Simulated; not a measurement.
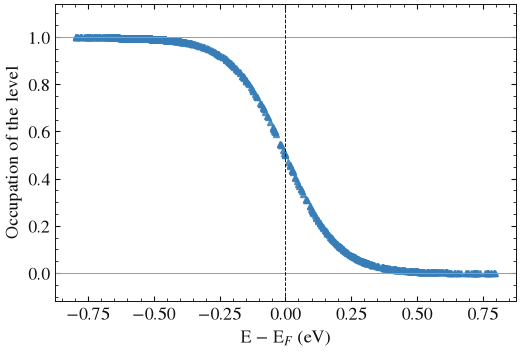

Occupations of the one-electron levels of the k mesh against their energy, from a run on EuAs2Rh2, space group I4/mmm, 5 atoms in the cell, with the program.

**Name the smearing function and its width.**

Fermi-Dirac smearing with a width of 0.1 eV. The occupations stay between 0 and 1 and have long exponential tails; the slope at the Fermi level is 1/(4 × width).

Timing: the run behind this (5 atoms in its input) needed 14 min of wall time on one thread of Arm Neoverse V2. The host was shared, so the time is rough. The program was a development build.
